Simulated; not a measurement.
## EuFe2As2: which magnetic order is lowest

Aim: find out whether EuFe2As2 carries moments, and which collinear order costs least.

Program: an electronic-structure code. Level of theory: PBE with U = 6 eV on Eu f; plane-wave spin-polarised DFT, collinear, PAW, self-consistent single point; PAW set soft_1. Results are calculated unless marked as measured.

## Step 1: The starting structure

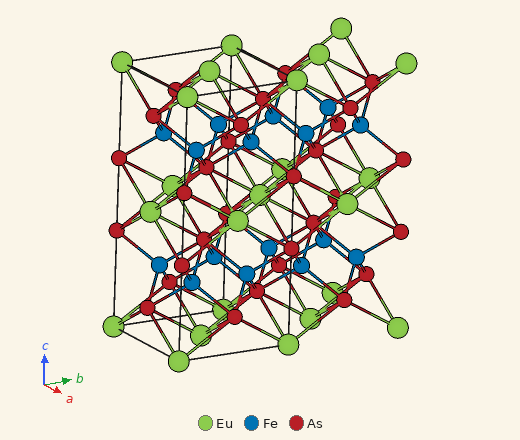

The cell as given, slightly off an axis (europium green, iron blue, arsenic red). 1×2×1 cells are drawn. This picture shows the conventional cell, with its axes. Some periodic images of atoms are drawn too.

## Step 2: Run 1 (ferro +++)

The first start has every moment pointing the same way.

File input.yaml:

```yaml
crystal:
  lattice:
    - [0.0, 2.7773, 6.0295]
    - [2.74915, 0.0, 6.0295]
    - [2.74915, 2.7773, 0.0]
  atoms:
    - { symbol: Eu, position: [0.0, 0.0, 0.0], spin: 7.0 }
    - { symbol: Fe, position: [0.75, 0.75, 0.75], spin: 2.8 }
    - { symbol: Fe, position: [0.25, 0.25, 0.25], spin: 2.8 }
    - { symbol: As, position: [0.3632, 0.3632, 0.6368] }
    - { symbol: As, position: [0.6368, 0.6368, 0.3632] }
magnetization:
  spin_polarized: true
kpoints:
  mp_grid: { grid: [8, 8, 8] }
hamiltonian:
  xc: pbe
  hubbard:
    sites: [{ species: Eu, l: f, u_eff: 6.0 }]
    projectors: ortho-atomic
  pseudopotentials: { kind: paw, paw: { folder: soft_1 } }
scf:
  occupations: { method: fermi_dirac, width: 0.05 }
  lower_state_search: "off"
checkpoint:
  write: ground.run
  compress: false
  write_wavefunctions: false
  write_every: 100000
```

The run is started by

```
$ dft run input.yaml --threads 4 --pin off --max-ram 8192MiB --backend cpu --events-out ev --progress --plain --runs-dir out
```

Numbers of over 12 decimals in the logs are rounded to 6 here.

The log of the run:

```text
Engine: dft, x86_64-unknown-linux-gnu
Pseudopotentials: kind: paw
Pseudopotential: Eu, paw, valence charge 17, recommended cutoff 420 eV (normal), soft_1/Eu.paw
Pseudopotential: Fe, paw, valence charge 16, recommended cutoff 420 eV (normal), soft_1/Fe.paw
Pseudopotential: As, paw, valence charge 15, recommended cutoff 420 eV (normal), soft_1/As.paw
Functional definition: PBE
  parameter kappa = 0.804
  parameter beta = 0.066725
  exchange = pbe_x(kappa = kappa, mu = beta*pi^2/3)
  correlation = pbe_c(beta = beta)
Crystal: 5 atoms, lattice volume = 92.073 Å³
Basis set: ecut = 420 eV, 1805 PW (Γ)
Bands: 55, of which v1, the nominal top of the filled ones, is band 40 counted from 1 (39 counted from 0)
Symmetry: 8 space group operations
Space group: Fmmm (ITA 69), of the structure as read, at distance tolerance 4.5e-5 Å
Magnetic group: BNS 69.521 (UNI 619), of the structure as read, at distance tolerance 4.5e-5 Å
k-points: 95 of 512
Non-local potential: Eu, projectors of the file, l = 0: 3, l = 1: 2, l = 2: 2, l = 3: 3
Non-local potential: Fe, projectors of the file, l = 0: 3, l = 1: 2, l = 2: 3, l = 3: 1
Non-local potential: As, projectors of the file, l = 0: 2, l = 1: 2, l = 2: 3, l = 3: 1
PAW form: soft (Blöchl's): semilocal exchange-correlation on the pseudo side does not see the compensation charge
PAW one-centre angular grid: Eu, 590 points (default); XC on 64 Gauss nodes
PAW one-centre angular grid: Fe, 590 points (default); XC on 64 Gauss nodes
PAW one-centre angular grid: As, 590 points (default); XC on 64 Gauss nodes
Initial density: superposition of atomic densities (chi_scale 0.1, normalization cell)
Starting moments: Σ|m| = 12.6 μB on 3 of 5 sites
Initial wavefunctions: pseudopotential atomic-orbital guess
Functional: x = pbe(κ = 0.804, μ = 0.219515), c = pbe(β = 0.066725)
SCF iter   1: F=—  HF=-27440.732749 eV  |F-HF|=—  |Δ(HF+E_count)|=         —  Δρ=1.91e-1 (↑1.91e-1 ↓1.61e-1)  dr2=9.86e0  dr2_m=2.48e1  M=10.874 μB ∫|m|=11.201 μB  β_m=0.30  ethr=3.10e-3  ⟨swp⟩=5.7  Hψ=35440  notcnv=0  defer=7
preconditioner: auto → Kerker (q_TF=auto, 2.660 Å⁻¹)  [metal: Δε(μ)=0.003 eV  Ē_g=10.288 eV  σ=0.050 eV  W_gap=0.02  n_scr=32 (ndim 8)  ℏωp=24.8 eV  f_vac=0.000  D(μ)=6.29/eV (n_scr^D=62)]
spin=Collinear: Kerker preconditioning applied to the charge; magnetization (m = ρ↑ − ρ↓) channel mixes plain (no charge-response kernel on spin).
SCF iter   2: F=—  HF=-27441.447124 eV  |F-HF|=—  |Δ(HF+E_count)|=   7.14e-1  Δρ=1.34e-1 (↑1.34e-1 ↓1.02e-1)  dr2=1.75e0  dr2_m=1.14e1  M=11.498 μB ∫|m|=11.788 μB  β_m=0.30  ethr=3.10e-3  ⟨swp⟩=3.5  Hψ=20328  notcnv=0  defer=944
SCF iter   3: F=—  HF=-27441.975937 eV  |F-HF|=—  |Δ(HF+E_count)|=   5.29e-1  Δρ=9.04e-2 (↑9.04e-2 ↓7.61e-2)  dr2=1.66e0  dr2_m=5.72e0  M=11.000 μB ∫|m|=11.376 μB  β_m=0.30  ethr=2.22e-3  ⟨swp⟩=3.2  Hψ=17488  notcnv=0  defer=1037
SCF iter   4: F=—  HF=-27442.097399 eV  |F-HF|=—  |Δ(HF+E_count)|=   1.21e-1  Δρ=5.61e-2 (↑4.95e-2 ↓5.61e-2)  dr2=2.10e-1  dr2_m=2.34e0  M=11.153 μB ∫|m|=11.520 μB  β_m=0.30  ethr=2.10e-3  ⟨swp⟩=3.1  Hψ=18600  notcnv=0  defer=998
SCF iter   5: F=—  HF=-27442.331066 eV  |F-HF|=—  |Δ(HF+E_count)|=   2.34e-1  Δρ=5.02e-2 (↑5.02e-2 ↓3.81e-2)  dr2=1.54e-1  dr2_m=1.64e0  M=11.223 μB ∫|m|=11.599 μB  β_m=0.30  ethr=2.65e-4  ⟨swp⟩=3.6  Hψ=21956  notcnv=0  defer=996
SCF iter   6: F=—  HF=-27442.319869 eV  |F-HF|=—  |Δ(HF+E_count)|=   1.12e-2  Δρ=2.87e-2 (↑2.59e-2 ↓2.87e-2)  dr2=1.93e-2  dr2_m=6.27e-1  M=11.196 μB ∫|m|=11.583 μB  β_m=0.30  ethr=1.95e-4  ⟨swp⟩=3.7  Hψ=20625  notcnv=0  defer=995
SCF iter   7: F=—  HF=-27442.362327 eV  |F-HF|=—  |Δ(HF+E_count)|=   4.25e-2  Δρ=2.08e-2 (↑1.96e-2 ↓2.08e-2)  dr2=1.93e-2  dr2_m=3.43e-1  M=11.077 μB ∫|m|=11.491 μB  β_m=0.30  ethr=2.45e-5  ⟨swp⟩=2.5  Hψ=18812  notcnv=0  defer=993
SCF iter   8: F=—  HF=-27442.384997 eV  |F-HF|=—  |Δ(HF+E_count)|=   2.27e-2  Δρ=1.49e-2 (↑1.46e-2 ↓1.49e-2)  dr2=6.51e-3  dr2_m=1.83e-1  M=11.057 μB ∫|m|=11.478 μB  β_m=0.30  ethr=2.45e-5  ⟨swp⟩=1.8  Hψ=10763  notcnv=0  defer=993
Mixer restart at iter 8: flushing history
spin-set hold released at iteration 8 (site moments contracting): the magnetisation degrees of freedom join the quasi-Newton model from the next iteration; the mixer history was flushed
SCF iter   9: F=—  HF=-27442.397056 eV  |F-HF|=—  |Δ(HF+E_count)|=   1.21e-2  Δρ=1.08e-2 (↑1.08e-2 ↓1.06e-2)  dr2=2.08e-3  dr2_m=9.64e-2  M=11.033 μB ∫|m|=11.461 μB  β_m=0.65  ethr=8.23e-6  ⟨swp⟩=2.2  Hψ=16208  notcnv=0  defer=993
[...]
SCF iter  70: F=—  HF=-27442.411229 eV  |F-HF|=—  |Δ(HF+E_count)|=   8.52e-4  Δρ=2.43e-3 (↑2.43e-3 ↓1.85e-3)  dr2=5.07e-4  dr2_m=3.63e-3  M=10.980 μB ∫|m|=11.430 μB  β_m=0.02  ethr=2.00e-7  ⟨swp⟩=2.0  Hψ=13330  notcnv=0  defer=958
SCF iter  71: F=—  HF=-27442.412725 eV  |F-HF|=—  |Δ(HF+E_count)|=   1.50e-3  Δρ=2.18e-3 (↑2.18e-3 ↓1.71e-3)  dr2=3.49e-4  dr2_m=2.99e-3  M=10.898 μB ∫|m|=11.352 μB  ethr=2.00e-7  ⟨swp⟩=9.6  Hψ=67467  notcnv=0
Mixer restart at iter 71: flushing history
iteration 71: the SCF's residuals had fallen too slowly under its mixing. It goes on by minimising its free energy, and can end on another state than longer mixing would; under `scf.algorithm: density_mixing` no SCF does so, but by `scf.convergence.dm_fallback`
SCF iter  72: F=—  HF=-27442.508482 eV  |F-HF|=—  |Δ(HF+E_count)|=   9.58e-2  Δρ=4.30e-3 (↑3.70e-3 ↓4.30e-3)  dr2=6.36e-3  dr2_m=1.31e-2  M=8.784 μB ∫|m|=9.200 μB  ethr=2.00e-7  ⟨swp⟩=7.5  Hψ=90188  notcnv=0
SCF iter  73: F=—  HF=-27442.514310 eV  |F-HF|=—  |Δ(HF+E_count)|=   5.83e-3  Δρ=2.53e-3 (↑1.92e-3 ↓2.53e-3)  dr2=1.30e-3  dr2_m=4.08e-3  M=8.658 μB ∫|m|=9.030 μB  ethr=2.00e-7  ⟨swp⟩=6.4  Hψ=66952  notcnv=0
SCF iter  74: F=—  HF=-27442.517124 eV  |F-HF|=—  |Δ(HF+E_count)|=   2.81e-3  Δρ=2.77e-4 (↑1.03e-4 ↓2.77e-4)  dr2=1.52e-4  dr2_m=2.22e-5  M=8.459 μB ∫|m|=8.784 μB  ethr=2.00e-7  ⟨swp⟩=5.5  Hψ=58341  notcnv=0
SCF iter  75: F=—  HF=-27442.517125 eV  |F-HF|=—  |Δ(HF+E_count)|=   5.09e-7  Δρ=2.18e-5 (↑2.18e-5 ↓2.02e-5)  dr2=1.01e-6  dr2_m=2.14e-7  M=8.453 μB ∫|m|=8.775 μB  ethr=1.92e-7  ⟨swp⟩=4.5  Hψ=53992  notcnv=0
SCF iter  76: F=—  HF=-27442.517125 eV  |F-HF|=—  |Δ(HF+E_count)|=   1.52e-7  Δρ=6.56e-6 (↑6.56e-6 ↓1.72e-6)  dr2=3.36e-8  dr2_m=8.92e-9  M=8.451 μB ∫|m|=8.773 μB  ethr=1.27e-10  ⟨swp⟩=4.0  Hψ=39656  notcnv=0
SCF iter  77: F=-27442.517125 eV  HF=-27442.517125 eV  |F-HF|=2.75e-9  |Δ(HF+E_count)|=   6.64e-9  Δρ=2.87e-6 (↑1.66e-6 ↓2.87e-6)  dr2=2.31e-9  dr2_m=3.93e-9  M=8.451 μB ∫|m|=8.773 μB  ethr=4.25e-11  ⟨swp⟩=1.9  Hψ=30568  notcnv=0
SCF iter  78: F=-27442.517125 eV  HF=-27442.517125 eV  |F-HF|=2.76e-9  |Δ(HF+E_count)|=    0.00e0  Δρ=2.87e-6 (↑1.66e-6 ↓2.87e-6)  dr2=2.33e-9  dr2_m=3.92e-9  M=8.451 μB ∫|m|=8.773 μB  ethr=2.93e-12  ⟨swp⟩=2.3  Hψ=35495  notcnv=0
SCF 1 converged in 78 iterations: F = -27442.517125 eV  dr2 = 2.33e-9
  greatest PAW one-centre occupation: 1.000 electrons in one spin orbital (limit 2), on the Eu atom at site 0 (counted from 0), in its partial waves of l = 0
SCF converged after 78 iterations
Magnetization: 8.4512 μB (43.7256 up, 35.2744 down)
Absolute magnetization: 8.7702 μB (∫|ρ↑−ρ↓|, with the PAW one-centre terms)
Spin contamination: 0.0494 ħ² per cell (⟨S²⟩ above its minimum at these occupations)
Per-site moments (μB) at R_I (Å): [(6.932284, 1.322527), (0.701005, 0.983209), (0.701005, 0.983209), (-0.052399, 0.983209), (-0.052399, 0.983209)]
Free energy (F): -27442.517125 eV
Harris-Foulkes:  -27442.517125 eV  (|F-HF|=2.76e-9)
Internal energy: -27442.474147 eV  (E = F + TS)
E sigma→0 (E₀):  -27442.495636 eV
Entropy (-TS):   -0.042978 eV (-8.596 meV/atom)
Fermi energy:    13.526557 eV
--- Per-component energies (eV) ---
  E_band       = -923.880498
  E_kinetic    = 1153.589315
  E_local      = -11509.681411  (includes V_loc(G=0)·N_el)
  E_nonlocal   = 476.275992
  E_hartree    = 5406.136829
  E_xc         = -509.480564
  E_vxc        = -604.179699  (∫ρ·V_xc dr)
  E_hubbard    = 0.208462  (on-site DFT+U / exact-exchange correction)
  E_vhub       = -20.444989  (the Hubbard potential's part of the band-sum identity)
  E_paw        = -13261.843142  (= ΣΔE_a)
  E_vpaw       = -1231.706058  (= ΣTr[D̂ρ^β])
  E_aug_tail   = -0.002119  (compensation charges beyond the density's cutoff)
  E_ewald      = -9197.677509
  E_smearing   = -0.042978  (= −TS)
  E_closure    = -0.000000  (closes the sum)
  Σ components = -27442.517125   (vs F -27442.517125, Δ=0.00e0)
--- Band table (eV; the first three rows and the last of 190) ---
  k-point 0 ↑: bands = [... 36 lower, 11.6817, 11.6874, 12.2867, 12.6934, 13.0369, 13.0429, 13.0866, 13.5853, ... 11 higher]
  k-point 1 ↑: bands = [... 36 lower, 11.6573, 11.6940, 12.3453, 12.5704, 12.9494, 12.9787, 13.0157, 13.5227, ... 11 higher]
  k-point 2 ↑: bands = [... 36 lower, 11.6863, 11.7232, 12.2896, 12.5766, 12.7022, 12.7689, 12.8327, 13.3066, ... 11 higher]
  k-point 94 ↓: bands = [... 36 lower, 14.0179, 14.3572, 15.2278, 16.0176, 16.0854, 17.1329, 18.6819, 18.8065, ... 11 higher]
Occupation matrices written to <dir>
```

The job ended after 3.2 min (4 threads of Intel Xeon Platinum 8375C at 2.90GHz (Ice Lake), shared host; peak memory 2.8 GiB).

Reading the cycles: dr2 is the Hartree energy of the density residual (eV), the measure of convergence; HF is the Harris–Foulkes estimate of the energy, which meets the free energy F at convergence.

Site moment by atom:

```csv
atom,site moment (μB)
Eu1,6.93
Fe2,0.70
Fe3,0.70
As4,-0.05
As5,-0.05
```

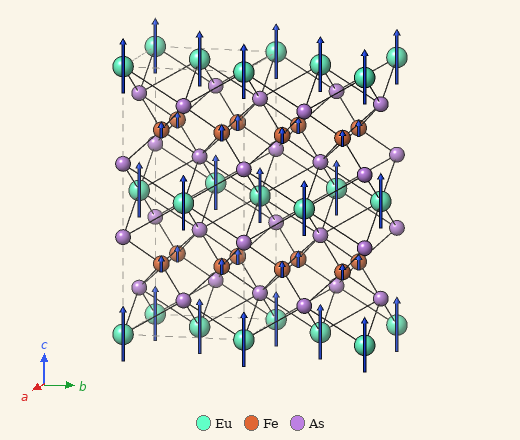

Site moment as arrows, the longest 6.93 μB. Up and down stand for the sign. Arrows give size and sign along the axis of quantisation, drawn up and down the page. Each arrow also spans its atom, so small moments look longer than they are. 1×2×1 conventional cells are drawn. Some periodic images of atoms are drawn too.

The run ends ferromagnetic, with moments up to 6.93 μB.

## Step 3: Order 2, typed as antiferro q=(0,0,1/2) +−+−−+

Wavevectors q are in fractions of the reciprocal vectors of the first cell as typed.

Now an order with opposed moments, at the same cutoff and smearing.

The cell is doubled to 10 atoms to hold this order.

input.yaml, the sections that differ from step 2:

```yaml
crystal:
  lattice:
    - [0.0, 2.7773, 6.0295]
    - [2.74915, 0.0, 6.0295]
    - [5.4983, 5.5546, 0.0]
  atoms:
    - { symbol: Eu, position: [0.0, 0.0, 0.0], spin: 7.0 }
    - { symbol: Eu, position: [0.0, 0.0, 0.5], spin: -7.0 }
    - { symbol: Fe, position: [0.75, 0.75, 0.375], spin: 2.8 }
    - { symbol: Fe, position: [0.75, 0.75, 0.875], spin: -2.8 }
    - { symbol: Fe, position: [0.25, 0.25, 0.125], spin: -2.8 }
    - { symbol: Fe, position: [0.25, 0.25, 0.625], spin: 2.8 }
    - { symbol: As, position: [0.3632, 0.3632, 0.3184] }
    - { symbol: As, position: [0.3632, 0.3632, 0.8184] }
    - { symbol: As, position: [0.6368, 0.6368, 0.1816] }
    - { symbol: As, position: [0.6368, 0.6368, 0.6816] }
kpoints:
  mp_grid: { grid: [8, 8, 4] }
# magnetization, hamiltonian, scf, checkpoint: as in step 2
```

The log of the run:

```text
[...]
Crystal: 10 atoms, lattice volume = 184.146 Å³
Basis set: ecut = 420 eV, 3603 PW (Γ)
Bands: 110, of which v1, the nominal top of the filled ones, is band 79 counted from 1 (78 counted from 0)
Symmetry: 2 space group operations
[...]
k-points: 132 of 256
[...]
Starting moments: Σ|m| = 25.2 μB on 6 of 10 sites
Starting magnetic order: antiferromagnet; a translation exchanges its spin sublattices: spin-degenerate at every k-point
[...]
SCF iter   1: F=—  HF=-54882.180577 eV  |F-HF|=—  |Δ(HF+E_count)|=         —  Δρ=1.78e-1 (↑1.78e-1 ↓1.78e-1)  dr2=2.15e1  dr2_m=5.03e1  M=0.000 μB ∫|m|=22.016 μB  β_m=0.30  ethr=3.10e-3  ⟨swp⟩=5.7  Hψ=50267  notcnv=0  defer=194
[...]
SCF iter  21: F=-54885.194216 eV  HF=-54885.194216 eV  |F-HF|=1.41e-8  |Δ(HF+E_count)|=   2.19e-8  Δρ=2.22e-6 (↑2.22e-6 ↓2.22e-6)  dr2=2.22e-8  dr2_m=3.61e-9  M=0.000 μB ∫|m|=21.520 μB  ethr=2.94e-11  ⟨swp⟩=1.5  Hψ=35711  notcnv=0
SCF 1 converged in 21 iterations: F = -54885.194216 eV  dr2 = 2.22e-8
[...]
SCF converged after 21 iterations
an eigenvalue changed by more than its tolerance at an iteration that met the thresholds in force, so the SCF went on 1 time: the last check found none over its tolerance
Magnetization: 0.0000 μB (79.0000 up, 79.0000 down)
Absolute magnetization: 21.5259 μB (∫|ρ↑−ρ↓|, with the PAW one-centre terms)
[...]
Per-site moments (μB) at R_I (Å): [(6.926535, 1.322527), (-6.926535, 1.322527), (1.648167, 0.983209), (-1.648167, 0.983209), (-1.648167, 0.983209), (1.648167, 0.983209), (-0.021216, 0.983209), (0.021216, 0.983209), (0.021216, 0.983209), (-0.021216, 0.983209)]
Free energy (F): -54885.194216 eV
[...]
Internal energy: -54885.107621 eV  (E = F + TS)
E sigma→0 (E₀):  -54885.150918 eV
Entropy (-TS):   -0.086595 eV (-8.659 meV/atom)
Fermi energy:    13.643813 eV
[...]
Occupation matrices written to <dir>
```

It took 76 s on 4 threads; peak memory 3.8 GiB; 5 min of CPU time.

Site moment by atom:

```
atom  site moment (μB)
 Eu1              6.93
 Eu2             -6.93
 Fe3              1.65
 Fe4             -1.65
 Fe5             -1.65
 Fe6              1.65
 As7             -0.02
 As8              0.02
 As9              0.02
As10             -0.02
```

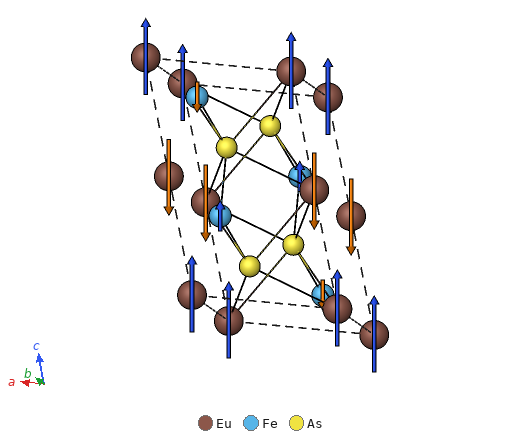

Site moment as arrows, the longest 6.93 μB. Up and down stand for the sign. Arrows give size and sign along the axis of quantisation, drawn up and down the page. Each arrow also spans its atom, so small moments look longer than they are. The two directions have two colours. Bonds to atoms that aren't drawn are left out. Some periodic images of atoms are drawn too.

The run ends antiferromagnetic, with moments up to 6.93 μB, 16.0 meV an atom below the first run in free energy.

## Step 4: Run 3 (antiferro q=(0,1/2,1/2) +−+−+−)

A self-consistent run from these starting moments shows which magnetic state they lead to.

The cell is doubled to 10 atoms to hold this order.

This run holds the same structure in another cell (b 6.627 → 13.253 Å, c 7.816 → 8.620 Å, α 73.0 → 25.7°, β 72.7 → 39.6°).

input.yaml, the sections that differ from step 3:

```yaml
crystal:
  lattice:
    - [0.0, 2.7773, 6.0295]
    - [5.4983, 0.0, 12.059]
    - [5.4983, 2.7773, 6.0295]
  atoms:
    - { symbol: Eu, position: [0.0, 0.0, 0.0], spin: 7.0 }
    - { symbol: Eu, position: [0.0, 0.5, 0.0], spin: -7.0 }
    - { symbol: Fe, position: [0.75, 0.0, 0.75], spin: 2.8 }
    - { symbol: Fe, position: [0.75, 0.5, 0.75], spin: -2.8 }
    - { symbol: Fe, position: [0.25, 0.0, 0.25], spin: 2.8 }
    - { symbol: Fe, position: [0.25, 0.5, 0.25], spin: -2.8 }
    - { symbol: As, position: [0.3632, 0.8632, 0.6368] }
    - { symbol: As, position: [0.3632, 0.3632, 0.6368] }
    - { symbol: As, position: [0.6368, 0.1368, 0.3632] }
    - { symbol: As, position: [0.6368, 0.6368, 0.3632] }
kpoints:
  mp_grid: { grid: [8, 4, 8] }
# magnetization, hamiltonian, scf, checkpoint: as in step 3
```

The log of the run:

```text
[...]
Free energy (F): -54885.520361 eV
[...]
Internal energy: -54885.495395 eV  (E = F + TS)
E sigma→0 (E₀):  -54885.507878 eV
Entropy (-TS):   -0.024966 eV (-2.497 meV/atom)
Fermi energy:    13.587283 eV
[...]
Occupation matrices written to <dir>
[key lines of the parts left out:]
SCF converged after 17 iterations
Magnetization: 0.0000 μB (79.0000 up, 79.0000 down)
```

Wall time 38 s (4 threads); peak memory 2.7 GiB.

Site moment by atom:

| atom | site moment (μB) |
| --- | --- |
| Eu1 | 6.91 |
| Eu2 | -6.91 |
| Fe3 | 1.92 |
| Fe4 | -1.92 |
| Fe5 | 1.92 |
| Fe6 | -1.92 |
| As7 | 0.00 |
| As8 | 0.00 |
| As9 | 0.00 |
| As10 | 0.00 |

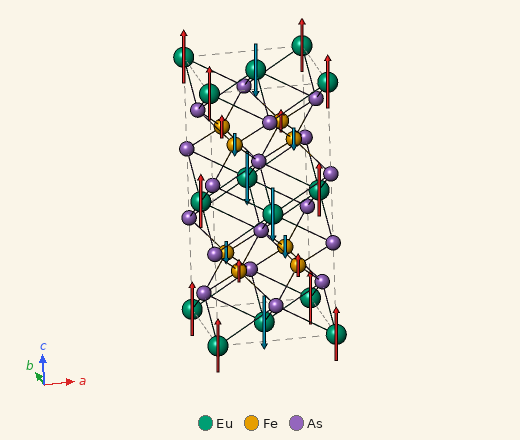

Site moment as arrows, the longest 6.91 μB. Up and down stand for the sign. Arrows give size and sign along the axis of quantisation, drawn up and down the page. Each arrow also spans its atom, so small moments look longer than they are. The two directions have two colours. Some periodic images of atoms are drawn too.

The run ends antiferromagnetic, with moments up to 6.91 μB, 48.6 meV an atom below the first run in free energy.

## Step 5: Start 4: antiferro q=(1/2,1/2,0) +−+−+−

A self-consistent run from these starting moments shows which magnetic state they lead to.

This order needs a doubled cell of 10 atoms.

This run holds the same structure in another cell (a 6.638 → 13.277 Å, b 13.253 → 12.676 Å, c 8.620 → 3.908 Å, α 25.7 → 72.0°, β 39.6 → 72.7°, γ 34.3 → 17.1°).

input.yaml, the sections that differ from step 4:

```yaml
crystal:
  lattice:
    - [0.0, 5.5546, 12.059]
    - [2.74915, 2.7773, 12.059]
    - [2.74915, 2.7773, 0.0]
  atoms:
    - { symbol: Eu, position: [0.0, 0.0, 0.0], spin: 7.0 }
    - { symbol: Eu, position: [0.5, 0.0, 0.0], spin: -7.0 }
    - { symbol: Fe, position: [0.0, 0.75, 0.75], spin: 2.8 }
    - { symbol: Fe, position: [0.5, 0.75, 0.75], spin: -2.8 }
    - { symbol: Fe, position: [0.0, 0.25, 0.25], spin: 2.8 }
    - { symbol: Fe, position: [0.5, 0.25, 0.25], spin: -2.8 }
    - { symbol: As, position: [0.0, 0.3632, 0.6368] }
    - { symbol: As, position: [0.5, 0.3632, 0.6368] }
    - { symbol: As, position: [0.0, 0.6368, 0.3632] }
    - { symbol: As, position: [0.5, 0.6368, 0.3632] }
kpoints:
  mp_grid: { grid: [4, 8, 8] }
# magnetization, hamiltonian, scf, checkpoint: as in step 4
```

The log of the run:

```text
[...]
Crystal: 10 atoms, lattice volume = 184.146 Å³
Basis set: ecut = 420 eV, 3605 PW (Γ)
Bands: 110, of which v1, the nominal top of the filled ones, is band 79 counted from 1 (78 counted from 0)
Symmetry: 4 space group operations
[...]
k-points: 86 of 256
[...]
Starting moments: Σ|m| = 25.2 μB on 6 of 10 sites
[...]
Free energy (F): -54885.122689 eV
[...]
Internal energy: -54885.028682 eV  (E = F + TS)
E sigma→0 (E₀):  -54885.075685 eV
Entropy (-TS):   -0.094007 eV (-9.401 meV/atom)
Fermi energy:    13.587168 eV
[...]
Occupation matrices written to <dir>
[key lines of the parts left out:]
SCF converged after 21 iterations
Magnetization: 0.0000 μB (79.0000 up, 79.0000 down)
```

It took 49 s on 4 threads; peak memory 2.9 GiB.

The run ends antiferromagnetic, with moments up to 6.93 μB, 8.84 meV an atom below the first run in free energy.

[end of part 1 of 2]

[Logs and program files are shortened in this print: banners, set-up blocks, solver, clock and traceback lines can be left out without a mark of their own.]

[Logs are printed without paths, hosts, clocks, repeated set-up lines and the standing remarks that a program may print on its own settings, such as how far it seeks lower states.]

[Hosts, paths, dates, database ids (printed as entryN), source tags and the programs' standing remarks are cut or masked in the printed files.]

[Where a cell is said to come from a database of computed structures, the database is the Materials Project.]
